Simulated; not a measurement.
**Run report: WS2, geometry relaxation (part 1 of 2)**

The run: geometry relaxation of WS2 (R3m, 3 atoms in the cell). Method and program: DFT LDA, scalar-relativistic, plane waves, PAW, no spin polarisation.

The structure derives from an entry of the Crystallography Open Database. It belongs to a series of runs on one base structure; here: relaxed at 3 GPa.

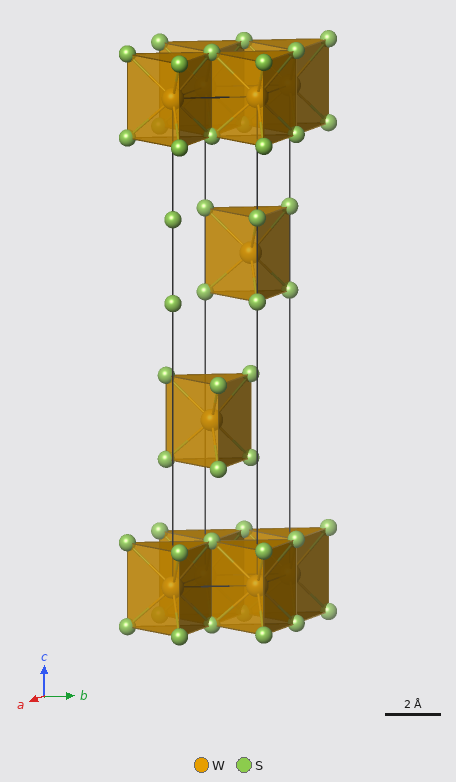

*The starting structure (polyhedral view of the cell 3 times as large as that of the calculation, set on its symmetry axes, seen slightly off an axis; polyhedra are completed across the faces of the cell).*

## Key numbers

```tsv
quantity	value
outcome	converged
space group (tolerance 0.01 Å)	R3m (160)
electrons treated	26
free energy	−11871.6643 eV
Fermi energy	13.263 eV
gap on the k-point mesh	0.66 eV
pressure	3.00 GPa
final volume	48.76 Å³
largest force (length of the vector) at the end	under 0.001 eV/Å
final cell	a = 6.089 Å, b = 6.089 Å, c = 6.089 Å, α = 29.60°, β = 29.60°, γ = 29.60°
hardware	1 thread of AMD EPYC (Zen 3), 64 GiB of memory available, shared host
wall time	4.6 min
peak memory	0.55 GiB
```

## Notes

Spin–orbit coupling is left out, which matters for W.

## Input
```yaml
crystal:
  lattice:
    - [1.5650167296, 0.9035628301, 6.0578741069]
    - [-1.5650167296, 0.9035628301, 6.0578741069]
    - [0.0, -1.8071256602, 6.0578741069]
  atoms:
    - { symbol: W, position: [-0.0006584956, -0.0006584956, -0.0006584956] }
    - { symbol: S, position: [0.7518249891, 0.7518249891, 0.7518249891] }
    - { symbol: S, position: [0.5801335066, 0.5801335066, 0.5801335066] }
basis:
  ecutwfc: 420
kpoints:
  mp_grid: { grid: [12, 12, 12] }
hamiltonian:
  xc: lda
scf:
  occupations: { method: fixed }
output:
  forces: true
  stress: true
  eigenvalues: true
  write_density: true
  write_potential: true
  elf: true
  volumetric_format: npy
relax:
  adjacent_minimum: "off"
  f_tol: 0.001
  max_steps: 60
  cell: { stress_tol: 0.02, p_target: 3.0 }
```

Run as:
```bash
dft run input.yaml --threads 1 --pin off --max-ram 3072MiB --backend cpu --events-out ev --progress --plain --runs-dir out
```

## The program's output
```
basis.fft_grid_basis auto: the FFT boxes are laid along the combinations [[1, -1, 0], [0, 1, 0], [0, -1, 1]] of the cell's own vectors, 3.130, 6.322 and 3.130 Å long. The dense box has 24×45×24 points. Along the cell's own vectors, as sized, it would have 45×45×45, 3.52 times as many. Of the 6 symmetry operations that the crystal satisfies within crystal.symmetry.tolerance (time reversal apart; of a slab, those that keep its plane) the dense box along the cell's own vectors carries 6, and the one as laid loses 4 of those. basis.fft_grid_basis: typed keeps the cell's own vectors: state it where this run's energies or levels are differenced outside the engine with another run's, or held beside a run that keeps those vectors. Those combinations have planes normal to reciprocal vector 3, as the cell's own vectors have. Each planar average written beside output.write_density, output.write_potential has a row for each plane of the box: 24. The volumetric files lie along those combinations, not along the cell's own vectors: a cube or XSF file states them, and fields.json those of NumPy files.
Engine: dft, x86_64-unknown-linux-gnu
Pseudopotentials: kind: paw
Pseudopotential: W, paw, valence charge 14, recommended cutoff 420 eV (normal), W.paw
Pseudopotential: S, paw, valence charge 6, recommended cutoff 420 eV (normal), S.paw
Functional definition: SPW92
  exchange = slater_x
  correlation = pw_c
Crystal: 3 atoms, lattice volume = 51.398 Å³
Basis set: ecut = 420 eV, 999 PW (Γ), FFT grids on a1−a2, a2, −a2+a3
Bands: 17, of which v1, the nominal top of the filled ones, is band 13 counted from 1 (12 counted from 0)
Symmetry: 6 space group operations
Space group: R3m (ITA 160), of the structure as read, at distance tolerance 3.7e-5 Å
k-points: 189 of 1728 (time reversal used)
Non-local potential: W, projectors of the file, l = 0: 3, l = 1: 2, l = 2: 2, l = 3: 1
Non-local potential: S, projectors of the file, l = 0: 2, l = 1: 2, l = 2: 2
PAW form: soft (Blöchl's): semilocal exchange-correlation on the pseudo side does not see the compensation charge
PAW frozen core: W, regenerated for the run's functional, and the local potential with it (the file was generated under x = pbe(κ = 0.804, μ = 0.2195149727645171), c = pbe(β = 0.06672455060314922))
PAW frozen core: S, regenerated for the run's functional, and the local potential with it (the file was generated under x = pbe(κ = 0.804, μ = 0.2195149727645171), c = pbe(β = 0.06672455060314922))
PAW one-centre angular grid: W, 590 points (default); XC on 64 Gauss nodes
PAW one-centre angular grid: S, 110 points (default); XC on 64 Gauss nodes
Initial density: superposition of atomic densities (neutral atoms: chi_scale 0, normalization atom), corrected by the library's trained network
Initial wavefunctions: pseudopotential atomic-orbital guess
Functional: x = slater, c = lda
SCF iter   1: F=—  HF=-11871.698408 eV  |F-HF|=—  |Δ(HF+E_count)|=         —  Δρ=1.00e-2  dr2=7.56e-2  ethr=1.77e-3  ⟨swp⟩=5.0  Hψ=15946  notcnv=0  defer=310
preconditioner: auto → none  [insulator: Δε(μ)=0.881 eV  Ē_g=8.866 eV  n_scr=16 (ndim 8)  ℏωp=22.0 eV  f_vac=0.011  ε∞_Penn≈7.1]
SCF iter   2: F=—  HF=-11871.719516 eV  |F-HF|=—  |Δ(HF+E_count)|=   2.11e-2  Δρ=1.09e-2  dr2=2.07e-1  ethr=2.91e-4  ⟨swp⟩=3.7  Hψ=7254  notcnv=0  defer=376  recentre
SCF iter   3: F=—  HF=-11871.686928 eV  |F-HF|=—  |Δ(HF+E_count)|=   3.26e-2  Δρ=4.59e-3  dr2=8.69e-3  ethr=2.91e-4  ⟨swp⟩=2.4  Hψ=5006  notcnv=0  defer=375
SCF iter   4: F=—  HF=-11871.686069 eV  |F-HF|=—  |Δ(HF+E_count)|=   8.59e-4  Δρ=1.11e-3  dr2=2.29e-4  ethr=3.34e-5  ⟨swp⟩=2.3  Hψ=4608  notcnv=0  defer=378
SCF iter   5: F=—  HF=-11871.686101 eV  |F-HF|=—  |Δ(HF+E_count)|=   3.13e-5  Δρ=1.40e-4  dr2=1.15e-5  ethr=8.80e-7  ⟨swp⟩=2.3  Hψ=4844  notcnv=0  defer=259
SCF iter   6: F=—  HF=-11871.686098 eV  |F-HF|=—  |Δ(HF+E_count)|=   2.28e-6  Δρ=8.94e-5  dr2=3.04e-6  ethr=4.44e-8  ⟨swp⟩=2.0  Hψ=4461  notcnv=0  defer=49
SCF iter   7: F=—  HF=-11871.686098 eV  |F-HF|=—  |Δ(HF+E_count)|=   2.47e-7  Δρ=3.61e-5  dr2=2.73e-7  ethr=1.17e-8  ⟨swp⟩=2.7  Hψ=4777  notcnv=0  defer=50
SCF iter   8: F=-11871.686098 eV  HF=-11871.686098 eV  |F-HF|=1.49e-8  |Δ(HF+E_count)|=   2.86e-8  Δρ=1.18e-5  dr2=4.03e-8  ethr=3.85e-10  ⟨swp⟩=11.1  Hψ=24647  notcnv=0
SCF 1 converged in 8 iterations: F = -11871.686098 eV  dr2 = 4.03e-8
  greatest PAW one-centre occupation: 1.000 electrons in one spin orbital (limit 2), on the W atom at site 0 (counted from 0), in its partial waves of l = 0
relax step   1: F+E_penalty+E_count = -11871.68609805 eV  Δ(F+E_penalty+E_count) = +0.000e0 eV  max|allowed force component| = 2.416e-5 eV/Å  Δτ_max = 0.0000 Å  P = -0.003 GPa  Ω = 51.398 Å³  (8 SCF iters, dr2 threshold 1.00e-7 eV, accepted)
Crystal: 3 atoms, lattice volume = 46.893 Å³
Basis set: ecut = 420 eV, 925 PW (Γ), FFT grids on a1−a2, a2, −a2+a3
Initial density: handed on by an earlier stage of this run
Initial wavefunctions: those handed on with the density
iter 1 solved again at ethr=2.69e-4 eV; its pass at ethr=3.10e-3 eV (dr2=7.01e-2 eV) is discarded
SCF iter   1: F=—  HF=-11871.615756 eV  |F-HF|=—  |Δ(HF+E_count)|=         —  Δρ=8.40e-3  dr2=7.01e-2  ethr=2.69e-4  ⟨swp⟩=1.0  Hψ=20017  notcnv=0  defer=204
preconditioner: auto → none  [insulator: Δε(μ)=0.524 eV  Ē_g=9.154 eV  n_scr=10 (ndim 8)  ℏωp=23.0 eV  f_vac=0.000  ε∞_Penn≈7.3]
SCF iter   2: F=—  HF=-11871.625057 eV  |F-HF|=—  |Δ(HF+E_count)|=   9.30e-3  Δρ=1.01e-2  dr2=1.62e-1  ethr=2.69e-4  ⟨swp⟩=2.8  Hψ=5174  notcnv=0  defer=376  recentre
SCF iter   3: F=—  HF=-11871.601983 eV  |F-HF|=—  |Δ(HF+E_count)|=   2.31e-2  Δρ=4.41e-3  dr2=1.39e-2  ethr=2.69e-4  ⟨swp⟩=2.5  Hψ=5281  notcnv=0  defer=376
SCF iter   4: F=—  HF=-11871.599093 eV  |F-HF|=—  |Δ(HF+E_count)|=   2.89e-3  Δρ=1.40e-3  dr2=3.91e-4  ethr=5.34e-5  ⟨swp⟩=2.1  Hψ=4916  notcnv=0  defer=375
SCF iter   5: F=—  HF=-11871.599028 eV  |F-HF|=—  |Δ(HF+E_count)|=   6.48e-5  Δρ=1.64e-4  dr2=1.74e-5  ethr=1.50e-6  ⟨swp⟩=2.5  Hψ=5010  notcnv=0  defer=310
SCF iter   6: F=—  HF=-11871.599027 eV  |F-HF|=—  |Δ(HF+E_count)|=   1.14e-6  Δρ=9.84e-5  dr2=1.21e-5  ethr=6.68e-8  ⟨swp⟩=2.0  Hψ=4726  notcnv=0  defer=15
SCF iter   7: F=—  HF=-11871.599025 eV  |F-HF|=—  |Δ(HF+E_count)|=   2.35e-6  Δρ=3.73e-5  dr2=1.29e-6  ethr=4.64e-8  ⟨swp⟩=2.0  Hψ=3947  notcnv=0  defer=12
SCF iter   8: F=-11871.599025 eV  HF=-11871.599025 eV  |F-HF|=4.83e-8  |Δ(HF+E_count)|=   2.49e-7  Δρ=8.79e-6  dr2=5.83e-8  ethr=1.15e-9  ⟨swp⟩=11.8  Hψ=26188  notcnv=0
SCF 2 converged in 8 iterations: F = -11871.599025 eV  dr2 = 5.83e-8
relax step   2: F+E_penalty+E_count = -11871.59902452 eV  Δ(F+E_penalty+E_count) = +8.707e-2 eV  max|allowed force component| = 2.694e-1 eV/Å  Δτ_max = 0.1073 Å  P = +6.352 GPa  Ω = 46.893 Å³  energy of the carried Pulay correction = +7.826e-4 eV  (8 SCF iters, dr2 threshold 3.00e-7 eV, rejected (line search))
Crystal: 3 atoms, lattice volume = 49.510 Å³
Basis set: ecut = 420 eV, 973 PW (Γ), FFT grids on a1−a2, a2, −a2+a3
iter 1 solved again at ethr=1.10e-4 eV; its pass at ethr=3.10e-3 eV (dr2=2.85e-2 eV) is discarded
SCF iter   1: F=—  HF=-11871.681758 eV  |F-HF|=—  |Δ(HF+E_count)|=         —  Δρ=4.94e-3  dr2=2.84e-2  ethr=1.10e-4  ⟨swp⟩=1.0  Hψ=19889  notcnv=0  defer=323
preconditioner: auto → none  [insulator: Δε(μ)=0.760 eV  Ē_g=9.024 eV  n_scr=16 (ndim 8)  ℏωp=22.4 eV  f_vac=0.006  ε∞_Penn≈7.2]
SCF iter   2: F=—  HF=-11871.685304 eV  |F-HF|=—  |Δ(HF+E_count)|=   3.55e-3  Δρ=6.15e-3  dr2=6.42e-2  ethr=1.09e-4  ⟨swp⟩=2.8  Hψ=5138  notcnv=0  defer=376  recentre
SCF iter   3: F=—  HF=-11871.676191 eV  |F-HF|=—  |Δ(HF+E_count)|=   9.11e-3  Δρ=2.55e-3  dr2=5.44e-3  ethr=1.09e-4  ⟨swp⟩=2.5  Hψ=5056  notcnv=0  defer=377
SCF iter   4: F=—  HF=-11871.675090 eV  |F-HF|=—  |Δ(HF+E_count)|=   1.10e-3  Δρ=8.41e-4  dr2=1.59e-4  ethr=2.09e-5  ⟨swp⟩=2.1  Hψ=4850  notcnv=0  defer=376
SCF iter   5: F=—  HF=-11871.675070 eV  |F-HF|=—  |Δ(HF+E_count)|=   2.00e-5  Δρ=9.69e-5  dr2=4.22e-6  ethr=6.10e-7  ⟨swp⟩=2.5  Hψ=5129  notcnv=0  defer=179
SCF iter   6: F=—  HF=-11871.675069 eV  |F-HF|=—  |Δ(HF+E_count)|=   9.20e-7  Δρ=5.46e-5  dr2=5.64e-6  ethr=1.62e-8  ⟨swp⟩=2.0  Hψ=4935  notcnv=0  defer=16
SCF iter   7: F=—  HF=-11871.675067 eV  |F-HF|=—  |Δ(HF+E_count)|=   1.64e-6  Δρ=1.52e-5  dr2=3.68e-7  ethr=1.62e-8  ⟨swp⟩=2.0  Hψ=4601  notcnv=0
SCF iter   8: F=—  HF=-11871.675067 eV  |F-HF|=—  |Δ(HF+E_count)|=   5.10e-8  Δρ=2.76e-6  dr2=6.84e-9  ethr=1.41e-9  ⟨swp⟩=2.1  Hψ=4084  notcnv=0
SCF iter   9: F=—  HF=-11871.675067 eV  |F-HF|=—  |Δ(HF+E_count)|=   1.26e-9  Δρ=6.17e-7  dr2=1.35e-10  ethr=2.63e-11  ⟨swp⟩=2.1  Hψ=4563  notcnv=0
SCF iter  10: F=—  HF=-11871.675067 eV  |F-HF|=—  |Δ(HF+E_count)|=  1.82e-11  Δρ=1.61e-7  dr2=5.25e-12  ethr=1.00e-12  ⟨swp⟩=2.3  Hψ=4894  notcnv=0
SCF iter  11: F=-11871.675067 eV  HF=-11871.675067 eV  |F-HF|=3.64e-12  |Δ(HF+E_count)|=    0.00e0  Δρ=2.52e-8  dr2=2.20e-13  ethr=1.00e-12  ⟨swp⟩=6.3  Hψ=14840  notcnv=0
SCF 3 converged in 11 iterations: F = -11871.675067 eV  dr2 = 2.20e-13
relax step   3: F+E_penalty+E_count = -11871.67506729 eV  Δ(F+E_penalty+E_count) = +1.103e-2 eV  max|allowed force component| = 5.802e-2 eV/Å  Δτ_max = 0.0453 Å  P = +2.070 GPa  Ω = 49.510 Å³  energy of the carried Pulay correction = +3.192e-4 eV  (11 SCF iters, accepted)
Crystal: 3 atoms, lattice volume = 48.717 Å³
Basis set: ecut = 420 eV, 961 PW (Γ), FFT grids on a1−a2, a2, −a2+a3
iter 1 solved again at ethr=7.64e-6 eV; its pass at ethr=3.10e-3 eV (dr2=1.99e-3 eV) is discarded
SCF iter   1: F=—  HF=-11871.660309 eV  |F-HF|=—  |Δ(HF+E_count)|=         —  Δρ=1.76e-3  dr2=2.00e-3  ethr=7.64e-6  ⟨swp⟩=1.9  Hψ=19168  notcnv=0  defer=375
preconditioner: auto → none  [insulator: Δε(μ)=0.664 eV  Ē_g=9.099 eV  n_scr=16 (ndim 8)  ℏωp=22.6 eV  f_vac=0.001  ε∞_Penn≈7.2]
SCF iter   2: F=—  HF=-11871.660200 eV  |F-HF|=—  |Δ(HF+E_count)|=   1.09e-4  Δρ=1.33e-3  dr2=2.68e-3  ethr=7.64e-6  ⟨swp⟩=2.4  Hψ=5034  notcnv=0  defer=377
SCF iter   3: F=—  HF=-11871.659838 eV  |F-HF|=—  |Δ(HF+E_count)|=   3.62e-4  Δρ=7.27e-4  dr2=4.95e-4  ethr=7.64e-6  ⟨swp⟩=2.3  Hψ=4859  notcnv=0  defer=378
SCF iter   4: F=—  HF=-11871.659760 eV  |F-HF|=—  |Δ(HF+E_count)|=   7.80e-5  Δρ=2.89e-4  dr2=4.37e-5  ethr=1.90e-6  ⟨swp⟩=1.8  Hψ=3668  notcnv=0  defer=142
SCF iter   5: F=—  HF=-11871.659753 eV  |F-HF|=—  |Δ(HF+E_count)|=   7.38e-6  Δρ=8.57e-5  dr2=5.98e-6  ethr=1.68e-7  ⟨swp⟩=2.2  Hψ=4088  notcnv=0
SCF iter   6: F=-11871.659752 eV  HF=-11871.659752 eV  |F-HF|=1.49e-7  |Δ(HF+E_count)|=   9.53e-7  Δρ=2.51e-5  dr2=2.66e-7  ethr=1.15e-9  ⟨swp⟩=10.4  Hψ=27850  notcnv=0
SCF 4 converged in 6 iterations: F = -11871.659752 eV  dr2 = 2.66e-7
relax step   4: F+E_penalty+E_count = -11871.65975180 eV  Δ(F+E_penalty+E_count) = +1.532e-2 eV  max|allowed force component| = 3.069e-1 eV/Å  Δτ_max = 0.0089 Å  P = +4.574 GPa  Ω = 48.717 Å³  energy of the carried Pulay correction = +4.565e-4 eV  (6 SCF iters, dr2 threshold 3.00e-7 eV, rejected (line search))
Crystal: 3 atoms, lattice volume = 49.066 Å³
iter 1 solved again at ethr=3.12e-6 eV; its pass at ethr=3.10e-3 eV (dr2=8.10e-4 eV) is discarded
SCF iter   1: F=—  HF=-11871.669924 eV  |F-HF|=—  |Δ(HF+E_count)|=         —  Δρ=1.04e-3  dr2=7.29e-4  ethr=3.12e-6  ⟨swp⟩=2.0  Hψ=17373  notcnv=0  defer=378
preconditioner: auto → none  [insulator: Δε(μ)=0.691 eV  Ē_g=9.046 eV  n_scr=16 (ndim 8)  ℏωp=22.5 eV  f_vac=0.002  ε∞_Penn≈7.2]
SCF iter   2: F=—  HF=-11871.669876 eV  |F-HF|=—  |Δ(HF+E_count)|=   4.81e-5  Δρ=7.78e-4  dr2=1.04e-3  ethr=2.80e-6  ⟨swp⟩=2.0  Hψ=4909  notcnv=0  defer=378
SCF iter   3: F=—  HF=-11871.669739 eV  |F-HF|=—  |Δ(HF+E_count)|=   1.37e-4  Δρ=4.36e-4  dr2=2.01e-4  ethr=2.80e-6  ⟨swp⟩=2.0  Hψ=4803  notcnv=0  defer=378
SCF iter   4: F=—  HF=-11871.669707 eV  |F-HF|=—  |Δ(HF+E_count)|=   3.17e-5  Δρ=1.63e-4  dr2=1.93e-5  ethr=7.72e-7  ⟨swp⟩=1.3  Hψ=3321  notcnv=0  defer=2
SCF iter   5: F=—  HF=-11871.669704 eV  |F-HF|=—  |Δ(HF+E_count)|=   3.18e-6  Δρ=4.70e-5  dr2=2.08e-6  ethr=7.42e-8  ⟨swp⟩=2.4  Hψ=4170  notcnv=0
SCF iter   6: F=—  HF=-11871.669703 eV  |F-HF|=—  |Δ(HF+E_count)|=   4.96e-7  Δρ=1.30e-5  dr2=5.18e-8  ethr=8.00e-9  ⟨swp⟩=2.0  Hψ=4442  notcnv=0
SCF iter   7: F=—  HF=-11871.669703 eV  |F-HF|=—  |Δ(HF+E_count)|=   5.64e-9  Δρ=3.51e-6  dr2=2.61e-9  ethr=1.99e-10  ⟨swp⟩=2.2  Hψ=4844  notcnv=0
SCF iter   8: F=—  HF=-11871.669703 eV  |F-HF|=—  |Δ(HF+E_count)|=  1.82e-11  Δρ=8.10e-7  dr2=1.41e-10  ethr=1.01e-11  ⟨swp⟩=2.5  Hψ=5227  notcnv=0
SCF iter   9: F=-11871.669703 eV  HF=-11871.669703 eV  |F-HF|=5.46e-12  |Δ(HF+E_count)|=  1.27e-11  Δρ=1.50e-7  dr2=3.72e-12  ethr=1.00e-12  ⟨swp⟩=6.1  Hψ=20530  notcnv=0
SCF 5 converged in 9 iterations: F = -11871.669703 eV  dr2 = 3.72e-12
relax step   5: F+E_penalty+E_count = -11871.66970337 eV  Δ(F+E_penalty+E_count) = +5.364e-3 eV  max|allowed force component| = 1.007e-2 eV/Å  Δτ_max = 0.0103 Å  P = +2.809 GPa  Ω = 49.066 Å³  energy of the carried Pulay correction = +3.960e-4 eV  (9 SCF iters, accepted)
Crystal: 3 atoms, lattice volume = 48.719 Å³
iter 1 solved again at ethr=1.31e-6 eV; its pass at ethr=3.10e-3 eV (dr2=3.40e-4 eV) is discarded
SCF iter   1: F=—  HF=-11871.664007 eV  |F-HF|=—  |Δ(HF+E_count)|=         —  Δρ=1.00e-3  dr2=3.35e-4  ethr=1.31e-6  ⟨swp⟩=2.0  Hψ=19353  notcnv=0  defer=378
preconditioner: auto → none  [insulator: Δε(μ)=0.648 eV  Ē_g=9.049 eV  n_scr=16 (ndim 8)  ℏωp=22.6 eV  f_vac=0.001  ε∞_Penn≈7.2]
SCF iter   2: F=—  HF=-11871.663915 eV  |F-HF|=—  |Δ(HF+E_count)|=   9.17e-5  Δρ=4.30e-4  dr2=4.22e-5  ethr=1.29e-6  ⟨swp⟩=2.0  Hψ=4558  notcnv=0  defer=231
SCF iter   3: F=—  HF=-11871.663911 eV  |F-HF|=—  |Δ(HF+E_count)|=   3.92e-6  Δρ=1.58e-4  dr2=1.81e-5  ethr=1.62e-7  ⟨swp⟩=2.0  Hψ=4778  notcnv=0  defer=152
SCF iter   4: F=—  HF=-11871.663910 eV  |F-HF|=—  |Δ(HF+E_count)|=   1.55e-6  Δρ=8.43e-5  dr2=9.96e-6  ethr=6.98e-8  ⟨swp⟩=2.0  Hψ=4686  notcnv=0  defer=143
SCF iter   5: F=—  HF=-11871.663908 eV  |F-HF|=—  |Δ(HF+E_count)|=   1.96e-6  Δρ=2.63e-5  dr2=5.16e-7  ethr=3.83e-8  ⟨swp⟩=2.2  Hψ=3959  notcnv=0  defer=148
SCF iter   6: F=—  HF=-11871.663908 eV  |F-HF|=—  |Δ(HF+E_count)|=   2.55e-8  Δρ=1.54e-5  dr2=3.96e-7  ethr=1.15e-9  ⟨swp⟩=12.0  Hψ=25901  notcnv=0
SCF iter   7: F=-11871.663908 eV  HF=-11871.663908 eV  |F-HF|=1.82e-9  |Δ(HF+E_count)|=   6.34e-8  Δρ=2.99e-6  dr2=2.93e-9  ethr=1.15e-9  ⟨swp⟩=7.8  Hψ=21063  notcnv=0
SCF 6 converged in 7 iterations: F = -11871.663908 eV  dr2 = 2.93e-9
relax step   6: F+E_penalty+E_count = -11871.66390764 eV  Δ(F+E_penalty+E_count) = +5.796e-3 eV  max|allowed force component| = 1.899e-2 eV/Å  Δτ_max = 0.0130 Å  P = +2.894 GPa  Ω = 48.719 Å³  energy of the carried Pulay correction = +4.562e-4 eV  (7 SCF iters, dr2 threshold 3.00e-7 eV, accepted)
Crystal: 3 atoms, lattice volume = 48.757 Å³
iter 1 solved again at ethr=6.95e-8 eV; its pass at ethr=3.10e-3 eV (dr2=1.81e-5 eV) is discarded
```
